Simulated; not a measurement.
## Geometry relaxation, with input and output: Ta (part 1 of 3)

System: Ta (slab, 20 atoms in the cell).
Method: DFT PBE, scalar-relativistic, plane waves, PAW, no spin polarisation.

The structure derives from an entry of the Crystallography Open Database. The input holds or restrains some coordinates. Forces given for the steps count only the free coordinates. It belongs to a series of runs on one base structure; here: clean slab, lower half held. Figures and captions count atoms from 1; the log counts them from 0 in places.

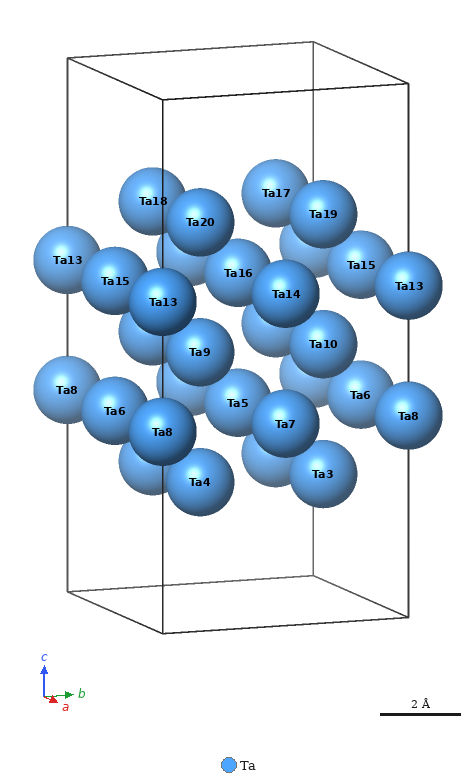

**Figure 1.** The structure as given in the input (spheres-only view of the cell of the calculation, with the vacuum cut short, seen slightly off an axis; atoms are numbered from 1 in the order of the input). An atom can appear more than once, as a periodic image.

**Input file**
```yaml
crystal:
  lattice:
    - [6.6375792803, 0.0, 0.0]
    - [0.0, 6.6375792803, 0.0]
    - [0.0, 0.0, 23.6375792803]
  atoms:
    - { symbol: Ta, position: [0.25, 0.75, 0.3595968902] }
    - { symbol: Ta, position: [0.25, 0.25, 0.3595968902] }
    - { symbol: Ta, position: [0.75, 0.75, 0.3595968902] }
    - { symbol: Ta, position: [0.75, 0.25, 0.3595968902] }
    - { symbol: Ta, position: [0.5, 0.5, 0.4297984451] }
    - { symbol: Ta, position: [0.5, 0.0, 0.4297984451] }
    - { symbol: Ta, position: [0.0, 0.5, 0.4297984451] }
    - { symbol: Ta, position: [0.0, 0.0, 0.4297984451] }
    - { symbol: Ta, position: [0.75, 0.25, 0.5] }
    - { symbol: Ta, position: [0.75, 0.75, 0.5] }
    - { symbol: Ta, position: [0.25, 0.25, 0.5] }
    - { symbol: Ta, position: [0.25, 0.75, 0.5] }
    - { symbol: Ta, position: [0.0, 0.0, 0.5702015549] }
    - { symbol: Ta, position: [0.0, 0.5, 0.5702015549] }
    - { symbol: Ta, position: [0.5, 0.0, 0.5702015549] }
    - { symbol: Ta, position: [0.5, 0.5, 0.5702015549] }
    - { symbol: Ta, position: [0.25, 0.75, 0.6404031098] }
    - { symbol: Ta, position: [0.25, 0.25, 0.6404031098] }
    - { symbol: Ta, position: [0.75, 0.75, 0.6404031098] }
    - { symbol: Ta, position: [0.75, 0.25, 0.6404031098] }
basis:
  ecutwfc: 420
kpoints:
  mp_grid: { grid: [5, 5, 1] }
hamiltonian:
  xc: pbe
scf:
  occupations: { method: gaussian, width: 0.1 }
output:
  forces: true
  eigenvalues: true
  write_density: true
  write_potential: true
  elf: true
  volumetric_format: npy
relax:
  adjacent_minimum: "off"
  f_tol: 0.03
  max_steps: 70
  constraints: [{ sites: [0, 1, 2, 3, 4, 5, 6, 7] }]
efield:
  axis: 3
  dipole_correction: true
  ramp_width: 0.04
```

Command:
```bash
dft run input.yaml --threads 4 --pin off --max-ram 10240MiB --backend cpu --events-out ev --progress --plain --runs-dir out
```

**The program's output**
```
Engine: dft, aarch64-unknown-linux-gnu
Pseudopotentials: kind: paw
Pseudopotential: Ta, paw, valence charge 13, recommended cutoff 420 eV (normal), Ta.paw
Functional definition: PBE
  parameter kappa = 0.804
  parameter beta = 0.06672455060314922
  exchange = pbe_x(kappa = kappa, mu = beta*pi^2/3)
  correlation = pbe_c(beta = beta)
Crystal: 20 atoms, lattice volume = 1041.412 Å³
Basis set: ecut = 420 eV, 20359 PW (Γ), exchange–correlation on 90×90×320 points (8 copies of the dense FFT grid, shifted against one another)
Bands: 156, of which v1, the nominal top of the filled ones, is band 130 counted from 1 (129 counted from 0)
Symmetry: 32 space group operations
k-points: 6 of 25
Non-local potential: Ta, projectors of the file, l = 0: 3, l = 1: 2, l = 2: 2, l = 3: 1
PAW form: soft (Blöchl's): semilocal exchange-correlation on the pseudo side does not see the compensation charge
PAW one-centre angular grid: Ta, 590 points (default); XC on 64 Gauss nodes
Initial density: superposition of atomic densities (neutral atoms: chi_scale 0, normalization atom), corrected by the library's trained network
Initial wavefunctions: pseudopotential atomic-orbital guess
Functional: x = pbe(κ = 0.804, μ = 0.2195149727645171), c = pbe(β = 0.06672455060314922)
SCF iter   1: F=—  HF=-198630.211937 eV  |F-HF|=—  |Δ(HF+E_count)|=         —  Δρ=7.44e-3  dr2=7.73e0  ethr=1.77e-3  p=0.000 e·Å  D=1.26e-14 V/Å  ΔV_dip=-0.00 eV  dr2_dipole=2.34e-7  V_vac-E_F(+/−)=4.03/4.03 eV  ⟨swp⟩=12.3  Hψ=4580  notcnv=0
efield: sawtooth ramp at fractional position 0.9800 (placed from the atoms, in the widest stretch of the axis that holds none; the zero of the levels goes with the place), width 0.0400; the density the first Hamiltonian is built on has a dipole p = 0.000 e·Å; the dipole correction subtracts the counter field D = 1.26e-14 V/Å, which shifts the + side's vacuum level by -0.00 eV against the − side's; the planar-averaged density in the ramp window peaks in size at 2.9e-5 e/Å³
preconditioner: auto → LDOS  [metal: Δε(μ)=0.020 eV  Ē_g=3.290 eV  σ=0.100 eV  W_gap=0.11  n_scr=180 (ndim 8)  ℏωp=11.5 eV  f_vac=0.546  D(μ)=18.26/eV (n_scr^D=92)  β→1.0]
SCF iter   2: F=—  HF=-198630.098768 eV  |F-HF|=—  |Δ(HF+E_count)|=   1.13e-1  Δρ=5.77e-3  dr2=5.11e0  ethr=1.77e-3  p=-0.000 e·Å  D=-7.50e-6 V/Å  ΔV_dip=0.00 eV  dr2_dipole=3.52e-7  V_vac-E_F(+/−)=3.85/3.85 eV  ⟨swp⟩=3.0  Hψ=1430  notcnv=1  defer=72
SCF iter   3: F=—  HF=-198629.893256 eV  |F-HF|=—  |Δ(HF+E_count)|=   2.06e-1  Δρ=8.02e-4  dr2=2.31e-2  ethr=1.77e-3  p=-0.000 e·Å  D=-4.28e-6 V/Å  ΔV_dip=0.00 eV  dr2_dipole=2.00e-8  V_vac-E_F(+/−)=3.92/3.92 eV  ⟨swp⟩=2.0  Hψ=1078  notcnv=0  defer=72
SCF iter   4: F=—  HF=-198629.898124 eV  |F-HF|=—  |Δ(HF+E_count)|=   4.87e-3  Δρ=3.00e-4  dr2=2.85e-3  ethr=8.87e-6  p=0.000 e·Å  D=5.82e-7 V/Å  ΔV_dip=-0.00 eV  dr2_dipole=7.10e-9  V_vac-E_F(+/−)=3.94/3.94 eV  ⟨swp⟩=3.0  Hψ=1441  notcnv=0  defer=72
SCF iter   5: F=—  HF=-198629.897677 eV  |F-HF|=—  |Δ(HF+E_count)|=   4.47e-4  Δρ=1.03e-4  dr2=2.44e-4  ethr=1.10e-6  p=0.000 e·Å  D=1.39e-7 V/Å  ΔV_dip=-0.00 eV  dr2_dipole=1.52e-10  V_vac-E_F(+/−)=3.95/3.95 eV  ⟨swp⟩=2.2  Hψ=1219  notcnv=0  defer=72
SCF iter   6: F=—  HF=-198629.897678 eV  |F-HF|=—  |Δ(HF+E_count)|=   9.76e-7  Δρ=2.19e-5  dr2=2.88e-5  ethr=9.40e-8  p=0.000 e·Å  D=8.34e-9 V/Å  ΔV_dip=-0.00 eV  dr2_dipole=2.41e-11  V_vac-E_F(+/−)=3.95/3.95 eV  ⟨swp⟩=2.5  Hψ=1294  notcnv=0  defer=72
SCF iter   7: F=-198629.897680 eV  HF=-198629.897682 eV  |F-HF|=1.94e-6  |Δ(HF+E_count)|=   3.74e-6  Δρ=9.21e-6  dr2=2.93e-6  ethr=8.65e-9  p=0.000 e·Å  D=1.95e-8 V/Å  ΔV_dip=-0.00 eV  dr2_dipole=8.33e-13  V_vac-E_F(+/−)=3.95/3.95 eV  ⟨swp⟩=37.2  Hψ=9968  notcnv=0
SCF 1 converged in 7 iterations: F = -198629.897680 eV  dr2 = 2.93e-6
  greatest PAW one-centre occupation: 0.999 electrons in one spin orbital (limit 2), on the Ta atom at site 15 (counted from 0), in its partial waves of l = 0
relax step   1: F+E_penalty+E_count = -198629.89768021 eV  Δ(F+E_penalty+E_count) = +0.000e0 eV  max|allowed force component| = 1.522e0 eV/Å  Δτ_max = 0.0000 Å  (7 SCF iters, dr2 threshold 2.25e-5 eV, accepted)
Initial density: handed on by an earlier stage of this run
Initial wavefunctions: those handed on with the density
SCF iter   1: F=—  HF=-198631.408037 eV  |F-HF|=—  |Δ(HF+E_count)|=         —  Δρ=1.55e-2  dr2=2.27e1  ethr=3.10e-3  p=-0.000 e·Å  D=-5.53e-7 V/Å  ΔV_dip=0.00 eV  dr2_dipole=4.84e0  V_vac-E_F(+/−)=4.11/4.11 eV  ⟨swp⟩=6.8  Hψ=2420  notcnv=0  defer=35
efield: sawtooth ramp at fractional position 0.9800 (handed on by an earlier solve), width 0.0400; the density the first Hamiltonian is built on has a dipole p = -0.000 e·Å; the dipole correction subtracts the counter field D = -5.53e-7 V/Å, which shifts the + side's vacuum level by +0.00 eV against the − side's; the planar-averaged density in the ramp window peaks in size at 4.5e-6 e/Å³
preconditioner: auto → LDOS  [metal: Δε(μ)=0.029 eV  Ē_g=3.383 eV  σ=0.100 eV  W_gap=0.16  n_scr=180 (ndim 8)  ℏωp=11.5 eV  f_vac=0.554  D(μ)=16.49/eV (n_scr^D=84)  β→1.0]
SCF iter   2: F=—  HF=-198630.522476 eV  |F-HF|=—  |Δ(HF+E_count)|=   8.86e-1  Δρ=8.83e-3  dr2=5.23e0  ethr=3.10e-3  p=0.079 e·Å  D=1.38e-2 V/Å  ΔV_dip=-0.33 eV  dr2_dipole=8.35e-1  V_vac-E_F(+/−)=3.65/3.98 eV  ⟨swp⟩=3.3  Hψ=1487  notcnv=0  defer=91
SCF iter   3: F=—  HF=-198630.217147 eV  |F-HF|=—  |Δ(HF+E_count)|=   3.05e-1  Δρ=1.67e-3  dr2=1.51e-1  ethr=2.01e-3  p=0.063 e·Å  D=1.09e-2 V/Å  ΔV_dip=-0.26 eV  dr2_dipole=1.43e-2  V_vac-E_F(+/−)=3.77/4.02 eV  ⟨swp⟩=2.7  Hψ=1168  notcnv=0  defer=91
SCF iter   4: F=—  HF=-198630.199306 eV  |F-HF|=—  |Δ(HF+E_count)|=   1.78e-2  Δρ=3.89e-4  dr2=4.44e-3  ethr=5.82e-5  p=0.076 e·Å  D=1.33e-2 V/Å  ΔV_dip=-0.31 eV  dr2_dipole=1.75e-5  V_vac-E_F(+/−)=3.70/4.01 eV  ⟨swp⟩=3.0  Hψ=1387  notcnv=0  defer=86
SCF iter   5: F=—  HF=-198630.198562 eV  |F-HF|=—  |Δ(HF+E_count)|=   7.44e-4  Δρ=1.29e-4  dr2=6.86e-4  ethr=1.71e-6  p=0.085 e·Å  D=1.48e-2 V/Å  ΔV_dip=-0.35 eV  dr2_dipole=2.07e-6  V_vac-E_F(+/−)=3.66/4.01 eV  ⟨swp⟩=2.7  Hψ=1383  notcnv=0  defer=86
SCF iter   6: F=-198630.198413 eV  HF=-198630.198531 eV  |F-HF|=1.18e-4  |Δ(HF+E_count)|=   3.17e-5  Δρ=3.66e-5  dr2=9.12e-5  ethr=3.85e-8  p=0.087 e·Å  D=1.52e-2 V/Å  ΔV_dip=-0.36 eV  dr2_dipole=6.35e-5  V_vac-E_F(+/−)=3.65/4.01 eV  ⟨swp⟩=29.2  Hψ=11039  notcnv=0
SCF iter   7: F=-198630.198533 eV  HF=-198630.198540 eV  |F-HF|=6.35e-6  |Δ(HF+E_count)|=   8.89e-6  Δρ=1.18e-5  dr2=9.12e-6  ethr=3.51e-8  p=0.090 e·Å  D=1.56e-2 V/Å  ΔV_dip=-0.37 eV  dr2_dipole=1.30e-6  V_vac-E_F(+/−)=3.64/4.01 eV  ⟨swp⟩=15.8  Hψ=8752  notcnv=0
SCF 2 converged in 7 iterations: F = -198630.198533 eV  dr2 = 9.12e-6
  greatest PAW one-centre occupation: 1.000 electrons in one spin orbital (limit 2), on the Ta atom at site 15 (counted from 0), in its partial waves of l = 0
relax step   2: F+E_penalty+E_count = -198630.19853319 eV  Δ(F+E_penalty+E_count) = -3.009e-1 eV  max|allowed force component| = 1.737e0 eV/Å  Δτ_max = 0.1978 Å  (7 SCF iters, dr2 threshold 1.00e-4 eV, accepted)
SCF iter   1: F=—  HF=-198631.465808 eV  |F-HF|=—  |Δ(HF+E_count)|=         —  Δρ=1.27e-2  dr2=2.30e1  ethr=3.10e-3  p=0.090 e·Å  D=1.56e-2 V/Å  ΔV_dip=-0.37 eV  dr2_dipole=5.16e0  V_vac-E_F(+/−)=3.59/3.96 eV  ⟨swp⟩=5.5  Hψ=2110  notcnv=0  defer=31
efield: sawtooth ramp at fractional position 0.9800 (handed on by an earlier solve), width 0.0400; the density the first Hamiltonian is built on has a dipole p = 0.090 e·Å; the dipole correction subtracts the counter field D = 1.56e-2 V/Å, which shifts the + side's vacuum level by -0.37 eV against the − side's; the planar-averaged density in the ramp window peaks in size at 1.8e-6 e/Å³
preconditioner: auto → LDOS  [metal: Δε(μ)=0.035 eV  Ē_g=3.417 eV  σ=0.100 eV  W_gap=0.19  n_scr=180 (ndim 8)  ℏωp=11.5 eV  f_vac=0.557  D(μ)=17.76/eV (n_scr^D=92)  β→1.0]
SCF iter   2: F=—  HF=-198630.961421 eV  |F-HF|=—  |Δ(HF+E_count)|=   5.04e-1  Δρ=7.72e-3  dr2=8.22e0  ethr=3.10e-3  p=0.154 e·Å  D=2.68e-2 V/Å  ΔV_dip=-0.63 eV  dr2_dipole=6.39e-1  V_vac-E_F(+/−)=3.32/3.95 eV  ⟨swp⟩=3.3  Hψ=1425  notcnv=0  defer=79
SCF iter   3: F=—  HF=-198630.641841 eV  |F-HF|=—  |Δ(HF+E_count)|=   3.20e-1  Δρ=2.35e-3  dr2=6.38e-1  ethr=3.10e-3  p=0.060 e·Å  D=1.04e-2 V/Å  ΔV_dip=-0.25 eV  dr2_dipole=7.15e-2  V_vac-E_F(+/−)=3.75/4.00 eV  ⟨swp⟩=2.2  Hψ=1127  notcnv=0  defer=79
SCF iter   4: F=—  HF=-198630.612017 eV  |F-HF|=—  |Δ(HF+E_count)|=   2.98e-2  Δρ=4.38e-4  dr2=7.78e-3  ethr=2.45e-4  p=0.073 e·Å  D=1.27e-2 V/Å  ΔV_dip=-0.30 eV  dr2_dipole=1.35e-3  V_vac-E_F(+/−)=3.69/3.99 eV  ⟨swp⟩=2.2  Hψ=1297  notcnv=0  defer=79
SCF iter   5: F=—  HF=-198630.610184 eV  |F-HF|=—  |Δ(HF+E_count)|=   1.83e-3  Δρ=1.52e-4  dr2=3.46e-4  ethr=2.99e-6  p=0.067 e·Å  D=1.16e-2 V/Å  ΔV_dip=-0.27 eV  dr2_dipole=3.36e-5  V_vac-E_F(+/−)=3.71/3.98 eV  ⟨swp⟩=2.5  Hψ=1345  notcnv=0  defer=79
SCF iter   6: F=—  HF=-198630.610300 eV  |F-HF|=—  |Δ(HF+E_count)|=   1.17e-4  Δρ=4.78e-5  dr2=1.32e-4  ethr=1.33e-7  p=0.063 e·Å  D=1.09e-2 V/Å  ΔV_dip=-0.26 eV  dr2_dipole=7.21e-5  V_vac-E_F(+/−)=3.72/3.98 eV  ⟨swp⟩=2.8  Hψ=1476  notcnv=0  defer=79
SCF iter   7: F=-198630.610292 eV  HF=-198630.610302 eV  |F-HF|=1.05e-5  |Δ(HF+E_count)|=   1.57e-6  Δρ=1.36e-5  dr2=1.43e-5  ethr=3.85e-8  p=0.061 e·Å  D=1.07e-2 V/Å  ΔV_dip=-0.25 eV  dr2_dipole=3.21e-8  V_vac-E_F(+/−)=3.72/3.97 eV  ⟨swp⟩=26.2  Hψ=10092  notcnv=0
SCF 3 converged in 7 iterations: F = -198630.610292 eV  dr2 = 1.43e-5
relax step   3: F+E_penalty+E_count = -198630.61029155 eV  Δ(F+E_penalty+E_count) = -4.118e-1 eV  max|allowed force component| = 2.722e-1 eV/Å  Δτ_max = 0.1809 Å  (7 SCF iters, dr2 threshold 1.00e-4 eV, accepted)
iter 1 solved again at ethr=1.27e-3 eV; its pass at ethr=3.10e-3 eV (dr2=3.30e0 eV) is discarded
SCF iter   1: F=—  HF=-198630.781830 eV  |F-HF|=—  |Δ(HF+E_count)|=         —  Δρ=5.87e-3  dr2=3.54e0  ethr=1.27e-3  p=0.061 e·Å  D=1.07e-2 V/Å  ΔV_dip=-0.25 eV  dr2_dipole=4.53e-1  V_vac-E_F(+/−)=3.70/3.95 eV  ⟨swp⟩=1.0  Hψ=2753  notcnv=0  defer=80
efield: sawtooth ramp at fractional position 0.9800 (handed on by an earlier solve), width 0.0400; the density the first Hamiltonian is built on has a dipole p = 0.061 e·Å; the dipole correction subtracts the counter field D = 1.07e-2 V/Å, which shifts the + side's vacuum level by -0.25 eV against the − side's; the planar-averaged density in the ramp window peaks in size at 2.1e-6 e/Å³
preconditioner: auto → LDOS  [metal: Δε(μ)=0.016 eV  Ē_g=3.276 eV  σ=0.100 eV  W_gap=0.09  n_scr=180 (ndim 8)  ℏωp=11.5 eV  f_vac=0.552  D(μ)=12.73/eV (n_scr^D=66)  β→1.0]
SCF iter   2: F=—  HF=-198630.889205 eV  |F-HF|=—  |Δ(HF+E_count)|=   1.07e-1  Δρ=6.15e-3  dr2=5.74e0  ethr=1.27e-3  p=0.003 e·Å  D=5.99e-4 V/Å  ΔV_dip=-0.01 eV  dr2_dipole=5.63e-1  V_vac-E_F(+/−)=4.00/4.02 eV  ⟨swp⟩=3.3  Hψ=1461  notcnv=0  defer=81
SCF iter   3: F=—  HF=-198630.642125 eV  |F-HF|=—  |Δ(HF+E_count)|=   2.47e-1  Δρ=6.74e-4  dr2=2.64e-2  ethr=1.27e-3  p=0.052 e·Å  D=9.06e-3 V/Å  ΔV_dip=-0.21 eV  dr2_dipole=1.22e-3  V_vac-E_F(+/−)=3.78/3.99 eV  ⟨swp⟩=2.5  Hψ=1152  notcnv=0  defer=77
SCF iter   4: F=—  HF=-198630.638763 eV  |F-HF|=—  |Δ(HF+E_count)|=   3.36e-3  Δρ=1.77e-4  dr2=1.43e-3  ethr=1.02e-5  p=0.058 e·Å  D=1.00e-2 V/Å  ΔV_dip=-0.24 eV  dr2_dipole=9.06e-5  V_vac-E_F(+/−)=3.75/3.98 eV  ⟨swp⟩=2.8  Hψ=1322  notcnv=0  defer=77
SCF iter   5: F=—  HF=-198630.638280 eV  |F-HF|=—  |Δ(HF+E_count)|=   4.83e-4  Δρ=5.29e-5  dr2=7.90e-5  ethr=5.48e-7  p=0.059 e·Å  D=1.02e-2 V/Å  ΔV_dip=-0.24 eV  dr2_dipole=9.60e-6  V_vac-E_F(+/−)=3.75/3.99 eV  ⟨swp⟩=2.3  Hψ=1363  notcnv=0  defer=77
SCF iter   6: F=—  HF=-198630.638298 eV  |F-HF|=—  |Δ(HF+E_count)|=   1.76e-5  Δρ=1.64e-5  dr2=1.11e-5  ethr=3.04e-8  p=0.058 e·Å  D=1.02e-2 V/Å  ΔV_dip=-0.24 eV  dr2_dipole=3.74e-6  V_vac-E_F(+/−)=3.75/3.99 eV  ⟨swp⟩=2.8  Hψ=1357  notcnv=0  defer=77
SCF iter   7: F=-198630.638301 eV  HF=-198630.638303 eV  |F-HF|=1.88e-6  |Δ(HF+E_count)|=   4.93e-6  Δρ=7.04e-6  dr2=3.14e-6  ethr=1.78e-9  p=0.058 e·Å  D=1.01e-2 V/Å  ΔV_dip=-0.24 eV  dr2_dipole=6.42e-9  V_vac-E_F(+/−)=3.75/3.99 eV  ⟨swp⟩=24.7  Hψ=9504  notcnv=0
SCF 4 converged in 7 iterations: F = -198630.638301 eV  dr2 = 3.14e-6
relax step   4: F+E_penalty+E_count = -198630.63830091 eV  Δ(F+E_penalty+E_count) = -2.801e-2 eV  max|allowed force component| = 1.142e-1 eV/Å  Δτ_max = 0.0820 Å  (7 SCF iters, dr2 threshold 4.63e-6 eV, accepted)
```

A run of the PBE relaxation behind this (20 atoms in its input) took 3.1 min (wall time) on 4 threads of Arm Neoverse V2, with a peak memory of 3.2 GiB. The host was shared, so the time is rough. The program was a development build.
